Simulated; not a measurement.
**Geometry relaxation of Ti$_{3}$Al$_{4}$Ni (part 1 of 3)**

Ti$_{3}$Al$_{4}$Ni (8 atoms in the cell), computed with DFT PBE, scalar-relativistic, plane waves, PAW, spin-polarised.

The structure was made by a generator, so it may or may not be a known phase. Figures and captions count atoms from 1; the log counts them from 0 in places.

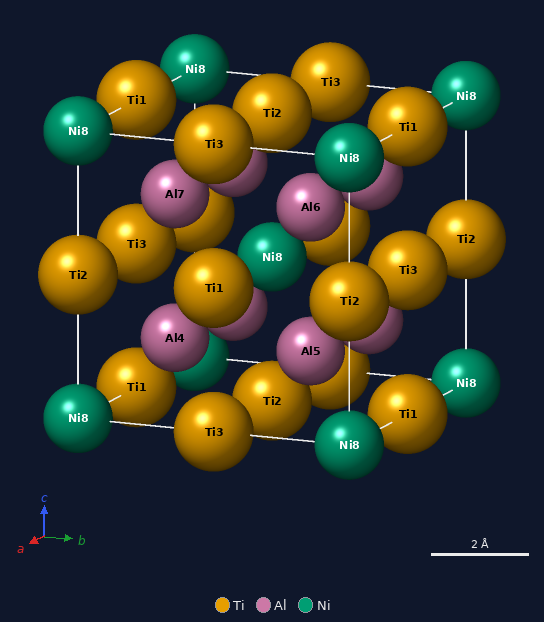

Fig. 1: The starting structure (spheres-only view of the cell 2 times as large as that of the calculation, set on its symmetry axes, seen slightly off an axis; atoms are numbered from 1 in the order of the input).

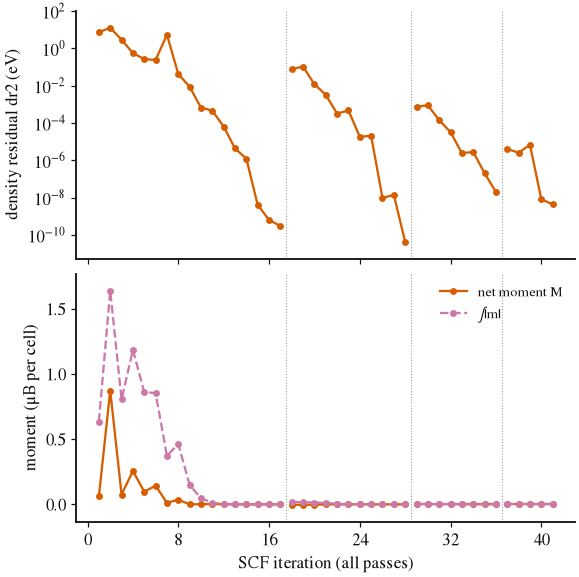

Fig. 2: Convergence of the self-consistent field: density residual dr2 and magnetic moment against the SCF iteration. The dotted lines part the SCF passes of the relaxation: geometry steps, rejected trials and re-solves on a re-selected basis. The passes take 17, 11, 8 and 5 iterations. The net moment goes from 0.1 to 0.0 μB per cell, with excursions between 0.0 and 0.9 on the way, and ∫|m| falls to zero.

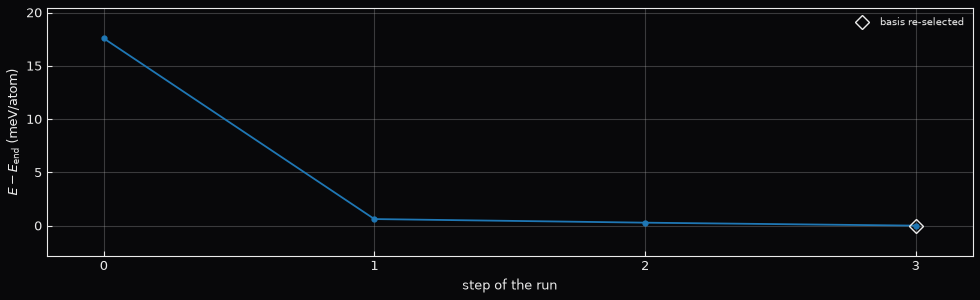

Fig. 3: Progress of the relaxation, step by step (the first geometry is step 0 here and step 1 in the log).

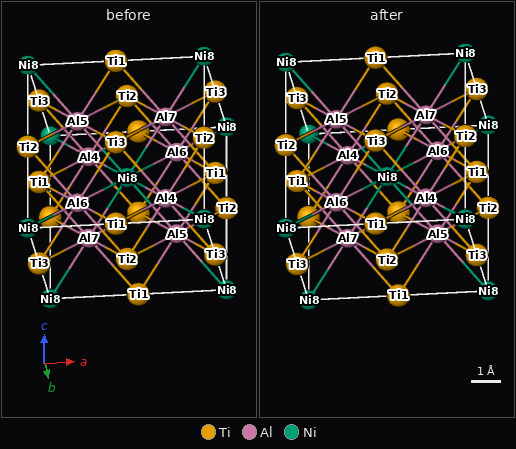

Fig. 4: Before (left) and after (right) the relaxation, at one scale (ball-and-stick view of the cell 2 times as large as that of the calculation, set on its symmetry axes, seen at an oblique angle). Over 2 geometry steps the energy falls by 17.3 meV per atom. All forces vanish by symmetry, so only the cell relaxes. The pressure goes from 7.26 to −0.04 GPa. No atom moves by more than 0.005 Å relative to the cell. Cell: a = b = c 6.133 → 6.247 Å (+1.9 %). Volume +5.7 %. Distances before and after: Ti1–Al4 2.656 → 2.705 Å, Al4–Ni8 2.656 → 2.705 Å. The space group stays Im-3m (No. 229). A last SCF at the same geometry on a re-selected plane-wave basis shifts the energy by −0.3 meV per atom. (Atoms are counted from 1 in the order of the input.)

These pictures come from the run below.

**Input file**
```yaml
crystal:
  lattice:
    - [-3.06635367, 3.06635367, 3.06635367]
    - [3.06635367, -3.06635367, 3.06635367]
    - [3.06635367, 3.06635367, -3.06635367]
  atoms:
    - { symbol: Ti, position: [0.0, 0.5, 0.5] }
    - { symbol: Ti, position: [0.5, 0.5, 0.0] }
    - { symbol: Ti, position: [0.5, 0.0, 0.5] }
    - { symbol: Al, position: [0.5, 0.0, 0.0] }
    - { symbol: Al, position: [0.0, 0.0, 0.5] }
    - { symbol: Al, position: [0.5, 0.5, 0.5] }
    - { symbol: Al, position: [0.0, 0.5, 0.0] }
    - { symbol: Ni, position: [0.0, 0.0, 0.0], spin: 2.0 }
basis:
  ecutwfc: 420
kpoints:
  mp_grid: { grid: [4, 4, 4] }
hamiltonian:
  xc: pbe
scf:
  occupations: { method: gaussian, width: 0.1 }
  lower_state_search: "off"
output:
  forces: true
  stress: true
  eigenvalues: true
  populations: true
magnetization:
  spin_polarized: true
relax:
  adjacent_minimum: "off"
  f_tol: 0.04
  max_steps: 70
  cell: { stress_tol: 0.4 }
```

Command:
```bash
dft run input.yaml --threads 1 --pin off --max-ram 2560MiB --backend cpu --events-out ev --progress --plain --runs-dir out
```

**What the program printed**
```
Engine: dft, aarch64-unknown-linux-gnu
Pseudopotentials: kind: paw
Pseudopotential: Ti, paw, valence charge 12, recommended cutoff 420 eV (normal), Ti.paw
Pseudopotential: Al, paw, valence charge 3, recommended cutoff 420 eV (normal), Al.paw
Pseudopotential: Ni, paw, valence charge 18, recommended cutoff 420 eV (normal), Ni.paw
Functional definition: PBE
  parameter kappa = 0.804
  parameter beta = 0.06672455060314922
  exchange = pbe_x(kappa = kappa, mu = beta*pi^2/3)
  correlation = pbe_c(beta = beta)
Crystal: 8 atoms, lattice volume = 115.326 Å³
Basis set: ecut = 420 eV, 2243 PW (Γ), exchange–correlation on 72×72×72 points (8 copies of the dense FFT grid, shifted against one another)
Bands: 42, of which v1, the nominal top of the filled ones, is band 33 counted from 1 (32 counted from 0)
Symmetry: 48 space group operations
Space group: Im-3m (ITA 229), of the structure as read, at distance tolerance 4.9e-5 Å
Magnetic group: BNS 229.140 (UNI 1642), of the structure as read, at distance tolerance 4.9e-5 Å
k-points: 8 of 64
Non-local potential: Ti, projectors of the file, l = 0: 3, l = 1: 2, l = 2: 3, l = 3: 1
Non-local potential: Al, projectors of the file, l = 0: 2, l = 1: 2, l = 2: 1
Non-local potential: Ni, projectors of the file, l = 0: 3, l = 1: 2, l = 2: 3, l = 3: 1
PAW form: soft (Blöchl's): semilocal exchange-correlation on the pseudo side does not see the compensation charge
PAW one-centre angular grid: Ti, 590 points (default); XC on 64 Gauss nodes
PAW one-centre angular grid: Al, 110 points (default); XC on 64 Gauss nodes
PAW one-centre angular grid: Ni, 590 points (default); XC on 64 Gauss nodes
Initial density: superposition of atomic densities (chi_scale 0.1, normalization cell)
Starting moments: Σ|m| = 2 μB on 1 of 8 sites
Initial wavefunctions: pseudopotential atomic-orbital guess
Functional: x = pbe(κ = 0.804, μ = 0.2195149727645171), c = pbe(β = 0.06672455060314922)
SCF iter   1: F=—  HF=-15491.970042 eV  |F-HF|=—  |Δ(HF+E_count)|=         —  Δρ=1.06e-1 (↑4.29e-2 ↓1.06e-1)  dr2=7.38e0  dr2_m=5.11e0  M=0.061 μB ∫|m|=0.635 μB  β_m=0.30  ethr=3.10e-3  ⟨swp⟩=7.0  Hψ=2417  notcnv=0
preconditioner: auto → Kerker (q_TF=auto, 2.486 Å⁻¹)  [metal: Δε(μ)=0.061 eV  Ē_g=4.641 eV  σ=0.100 eV  W_gap=0.33  n_scr=18 (ndim 8)  ℏωp=20.2 eV  f_vac=0.000  D(μ)=1.91/eV (n_scr^D=12)]
spin=Collinear: Kerker preconditioning applied to the charge; magnetization (m = ρ↑ − ρ↓) channel mixes plain (no charge-response kernel on spin).
SCF iter   2: F=—  HF=-15491.641297 eV  |F-HF|=—  |Δ(HF+E_count)|=   3.29e-1  Δρ=8.42e-2 (↑8.42e-2 ↓2.78e-2)  dr2=1.28e1  dr2_m=9.63e-1  M=0.873 μB ∫|m|=1.639 μB  β_m=0.30  ethr=3.10e-3  ⟨swp⟩=2.9  Hψ=1478  notcnv=0  defer=31
SCF iter   3: F=—  HF=-15491.269565 eV  |F-HF|=—  |Δ(HF+E_count)|=   3.72e-1  Δρ=8.93e-2 (↑4.65e-2 ↓8.93e-2)  dr2=2.92e0  dr2_m=4.65e0  M=0.075 μB ∫|m|=0.805 μB  β_m=0.30  ethr=3.10e-3  ⟨swp⟩=2.4  Hψ=1397  notcnv=0  defer=30
SCF iter   4: F=—  HF=-15490.830157 eV  |F-HF|=—  |Δ(HF+E_count)|=   4.39e-1  Δρ=6.18e-2 (↑6.18e-2 ↓4.72e-2)  dr2=5.62e-1  dr2_m=3.09e0  M=0.256 μB ∫|m|=1.185 μB  β_m=0.30  ethr=3.10e-3  ⟨swp⟩=2.5  Hψ=999  notcnv=0  defer=32
SCF iter   5: F=—  HF=-15490.975894 eV  |F-HF|=—  |Δ(HF+E_count)|=   1.46e-1  Δρ=5.65e-2 (↑4.30e-2 ↓5.65e-2)  dr2=2.66e-1  dr2_m=2.60e0  M=0.097 μB ∫|m|=0.861 μB  β_m=0.30  ethr=8.52e-4  ⟨swp⟩=2.8  Hψ=1017  notcnv=0  defer=32
Mixer restart at iter 5: flushing history
spin-set hold released at iteration 5 (the charge has settled, or the pull on large starting moments outlasts its swing): the magnetisation degrees of freedom join the quasi-Newton model from the next iteration; the mixer history was flushed
SCF iter   6: F=—  HF=-15491.121378 eV  |F-HF|=—  |Δ(HF+E_count)|=   1.45e-1  Δρ=4.31e-2 (↑4.31e-2 ↓2.63e-2)  dr2=2.41e-1  dr2_m=1.27e0  M=0.143 μB ∫|m|=0.853 μB  β_m=0.56  ethr=4.03e-4  ⟨swp⟩=2.4  Hψ=1021  notcnv=0  defer=32
SCF iter   7: F=—  HF=-15491.762082 eV  |F-HF|=—  |Δ(HF+E_count)|=   6.41e-1  Δρ=6.66e-2 (↑1.09e-2 ↓6.66e-2)  dr2=5.35e0  dr2_m=8.59e-1  M=0.011 μB ∫|m|=0.372 μB  β_m=0.32  ethr=3.65e-4  ⟨swp⟩=2.9  Hψ=1470  notcnv=0  defer=32  recentre
SCF iter   8: F=—  HF=-15491.291038 eV  |F-HF|=—  |Δ(HF+E_count)|=   4.71e-1  Δρ=2.18e-2 (↑1.78e-2 ↓2.18e-2)  dr2=4.25e-2  dr2_m=4.12e-1  M=0.036 μB ∫|m|=0.463 μB  β_m=0.49  ethr=3.65e-4  ⟨swp⟩=2.9  Hψ=1450  notcnv=0  defer=35
SCF iter   9: F=—  HF=-15491.353659 eV  |F-HF|=—  |Δ(HF+E_count)|=   6.26e-2  Δρ=3.86e-3 (↑1.99e-3 ↓3.86e-3)  dr2=8.80e-3  dr2_m=8.61e-3  M=0.000 μB ∫|m|=0.148 μB  β_m=0.75  ethr=6.44e-5  ⟨swp⟩=2.1  Hψ=1173  notcnv=0  defer=32
SCF iter  10: F=—  HF=-15491.357529 eV  |F-HF|=—  |Δ(HF+E_count)|=   3.87e-3  Δρ=7.50e-4 (↑4.94e-4 ↓7.50e-4)  dr2=6.72e-4  dr2_m=3.24e-4  M=0.001 μB ∫|m|=0.047 μB  β_m=0.87  ethr=1.33e-5  ⟨swp⟩=2.0  Hψ=888  notcnv=0  defer=32
SCF iter  11: F=—  HF=-15491.358123 eV  |F-HF|=—  |Δ(HF+E_count)|=   5.94e-4  Δρ=4.88e-4 (↑4.88e-4 ↓1.99e-4)  dr2=4.62e-4  dr2_m=2.85e-5  M=0.002 μB ∫|m|=0.012 μB  β_m=0.84  ethr=1.02e-6  ⟨swp⟩=2.1  Hψ=986  notcnv=0  defer=32
SCF iter  12: F=—  HF=-15491.358114 eV  |F-HF|=—  |Δ(HF+E_count)|=   8.75e-6  Δρ=1.62e-4 (↑1.03e-4 ↓1.62e-4)  dr2=6.51e-5  dr2_m=2.39e-6  M=0.001 μB ∫|m|=0.003 μB  β_m=0.92  ethr=7.00e-7  ⟨swp⟩=1.5  Hψ=708  notcnv=0  defer=32
SCF iter  13: F=—  HF=-15491.358142 eV  |F-HF|=—  |Δ(HF+E_count)|=   2.77e-5  Δρ=5.31e-5 (↑5.31e-5 ↓1.49e-5)  dr2=4.36e-6  dr2_m=4.62e-7  M=0.000 μB ∫|m|=0.001 μB  β_m=0.96  ethr=9.87e-8  ⟨swp⟩=2.0  Hψ=793  notcnv=0  defer=32
SCF iter  14: F=—  HF=-15491.358142 eV  |F-HF|=—  |Δ(HF+E_count)|=   5.83e-9  Δρ=2.20e-5 (↑1.42e-5 ↓2.20e-5)  dr2=1.24e-6  dr2_m=2.77e-8  M=0.000 μB ∫|m|=0.000 μB  β_m=0.91  ethr=6.61e-9  ⟨swp⟩=1.4  Hψ=689  notcnv=0  defer=32
iter 15 did not close the SCF: its close was put off for a magnetic moment that had not settled (scf_convergence_deferred on its scf_iter line)
SCF iter  15: F=-15491.358142 eV  HF=-15491.358142 eV  |F-HF|=2.03e-9  |Δ(HF+E_count)|=   4.99e-8  Δρ=2.63e-6 (↑2.63e-6 ↓1.24e-6)  dr2=4.14e-9  dr2_m=3.11e-9  M=0.000 μB ∫|m|=0.000 μB  β_m=0.96  ethr=1.52e-10  ⟨swp⟩=9.1  Hψ=2843  notcnv=0
iter 16 did not close the SCF: its close was put off for a magnetic moment that had not settled (scf_convergence_deferred on its scf_iter line)
SCF iter  16: F=-15491.358142 eV  HF=-15491.358142 eV  |F-HF|=3.04e-10  |Δ(HF+E_count)|=   4.66e-9  Δρ=7.13e-7 (↑6.82e-7 ↓7.13e-7)  dr2=6.47e-10  dr2_m=4.06e-10  M=0.000 μB ∫|m|=0.000 μB  β_m=0.98  ethr=6.27e-12  ⟨swp⟩=1.0  Hψ=1828  notcnv=0
SCF iter  17: F=-15491.358142 eV  HF=-15491.358142 eV  |F-HF|=3.00e-10  |Δ(HF+E_count)|=  4.89e-10  Δρ=3.92e-7 (↑3.92e-7 ↓2.66e-7)  dr2=3.05e-10  dr2_m=2.58e-11  M=0.000 μB ∫|m|=0.000 μB  ethr=1.00e-12  ⟨swp⟩=1.0  Hψ=1785  notcnv=0
WARN: the starting moments were not kept: the SCF closed with an absolute magnetisation of 1.4e-5 μB, where they sum to 2 μB in size (1 site). That is at most 0.1 of that sum. Measured as dr2_m measures the in/out step, that magnetisation stands 1.8e-11 eV from none, at or under the dr2_threshold of 1.0e-7 eV: it is no larger than a step whose dr2_m would equal this threshold. The system may hold no moment; this SCF shows only that its start led to no more than that. To try another start: raise the starting moments (crystal.atoms[].spin, magnetization.per_species, magnetization.initial_magnetization, or on a non-collinear deck that types none of these the spinor_matrix: blocks that start its atoms; where the total moment is fixed, keep their sum and leave initial_magnetization as it is; typed ones take the place of any that the run laid by itself, positive ones on a crystal's lanthanoids without a Hubbard term where scf.initial_density.shell_occupations: [] is typed) or, if the notice of its spin-set hold's release reads "site moments contracting" or "site moments show no strong build", lengthen the hold (scf.mixing.spin_hold: { on: { confirm: 4 } }). Each may lead to a state that holds a moment. A second SCF, from the converged charge density, with the starting moments and any scf.initial_density.shell_occupations laid on it anew, would have followed, and was not run: the deck does not ask for one (magnetization.retry_lost_moments is false, the default). To let it run, set magnetization.retry_lost_moments: true and run the deck again, where that key's refused combinations let it; where memory then withholds it, that run's warning says so.
SCF 1 converged in 17 iterations: F = -15491.358142 eV  dr2 = 3.05e-10
  greatest PAW one-centre occupation: 1.001 electrons in one spin orbital (limit 2), on the Ni atom at site 7 (counted from 0), in its partial waves of l = 1
relax step   1: F+E_penalty+E_count = -15491.35814194 eV  Δ(F+E_penalty+E_count) = +0.000e0 eV  max|allowed force component| = 1.274e-28 eV/Å  Δτ_max = 0.0000 Å  P = +7.261 GPa  Ω = 115.326 Å³  (17 SCF iters, dr2 threshold 1.00e-7 eV, accepted)
Crystal: 8 atoms, lattice volume = 122.706 Å³
Basis set: ecut = 420 eV, 2347 PW (Γ), exchange–correlation on 72×72×72 points (8 copies of the dense FFT grid, shifted against one another)
Initial density: handed on by an earlier stage of this run
Starting moments: Σ|m| = 2 μB on 1 of 8 sites; this step starts from the density that it was given
Initial wavefunctions: those handed on with the density
iter 1 solved again at ethr=1.13e-4 eV; its pass at ethr=3.10e-3 eV (dr2=7.46e-2 eV) is discarded
```

Run time: the PBE cell relaxation behind this (8 atoms in its input) took 31 s on one thread of Arm Neoverse V2, with a peak memory of 0.45 GiB. The host was shared, and the program was a development build.
